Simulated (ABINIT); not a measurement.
A series of runs on LiF (Griceite).

```xyz
2
Lattice="0.0000 2.0140 2.0140 2.0140 0.0000 2.0140 2.0140 2.0140 0.0000" Properties=species:S:1:pos:R:3 pbc="T T T"
Li    0.0000    0.0000    0.0000
F     2.0140    2.0140    2.0140
```

The cell and positions come from the Crystallography Open Database and are kept as given unless a step says otherwise.

Binding of the lowest exciton below the direct gap on several meshes. The term is the screened Coulomb energy of one cell of the mesh. Program: ABINIT 10.8.3.

```csv
run,mesh cell's Coulomb term (eV),binding (eV)
12×12×12,0.6548,2.095
10×10×10,0.7858,2.100
6×6×6,1.31,2.147
```

Fit the values against the mesh cell's Coulomb term by a straight line and predict the withheld run, 8×8×8 (mesh cell's Coulomb term = 0.9822). How good is the prediction?

Least squares: the means are x = 0.9167 and y = 2.114 eV; Σ(x − x̄)(y − ȳ) = 0.0195 and Σ(x − x̄)² = 0.2401, so the slope is 0.08123.

binding: 2.039 +0.0812 x eV, with an r.m.s. residual of 0.002 eV. It predicts 2.119 eV; the run gave 2.113 eV, a miss of −0.006 eV, 12 % of the range of the series. The form holds roughly.

With all rows in place the slope between neighbours lies between +0.03703 and +0.1024, so the series is no line and its intercept is not to be trusted; the two rows nearest to it give 2.071 eV.

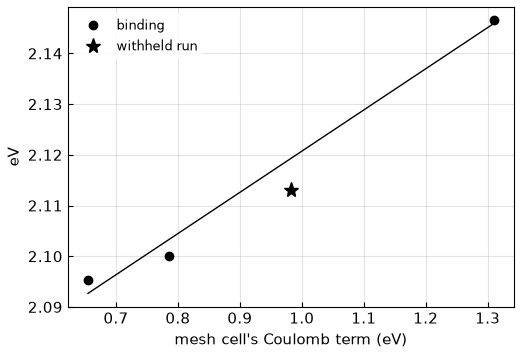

The fit and the withheld run.

Limits: not at the basis limit.

Wall times in the study that this comes from, which may hold more runs than are used here (ABINIT, PBE, LiF, 2 atoms, cutoff 36 Ha), all on 4 MPI ranks of Arm Neoverse V2, shared host:

| run | k-mesh | bands | empty bands | screening cutoff | wall time |
| --- | --- | --- | --- | --- | --- |
| SCF | 8×8×8 | – | – | – | 3.7 s |
| states at fixed density | 6×6×6 | 50 | – | – | 7.4 s |
| BSE | 6×6×6 | 6 | 1 | 3 Ha | 4.4 s |
| states at fixed density | 8×8×8 | 17 | – | – | 2.9 s |
| BSE | 8×8×8 | 6 | 1 | 3 Ha | 25 s |
| states at fixed density | 10×10×10 | 17 | – | – | 3.6 s |
| BSE | 10×10×10 | 6 | 1 | 3 Ha | 2.3 min |
| states at fixed density | 12×12×12 | 17 | – | – | 4.7 s |
| BSE | 12×12×12 | 6 | 1 | 3 Ha | 10 min |

Each time is that of one step. Some steps read the files of earlier runs, which need not all be listed here.

[Paths, hosts, dates, memory and timing lines, banners, echoed tables and standing remarks are left out of the program output.]

[Logs are printed without paths, hosts, clocks, repeated set-up lines and the standing remarks that a program may print on its own settings, such as how far it seeks lower states.]

[Runs of the session that timed out or met a known fault of the program may be left out.]

[Hosts, paths, dates, database ids (printed as entryN), source tags and the programs' standing remarks are cut or masked in the printed files.]

[G0W0 gaps are taken among the corrected bands and points alone; a level outside them can change the order at an edge.]

[Where the unnamed code stands beside ABINIT at settings called matched, ABINIT's density can come from a denser mesh and the files from another edition; pairs whose starting gaps differed by over 0.03 eV were left out, so agreement reads better than it is.]
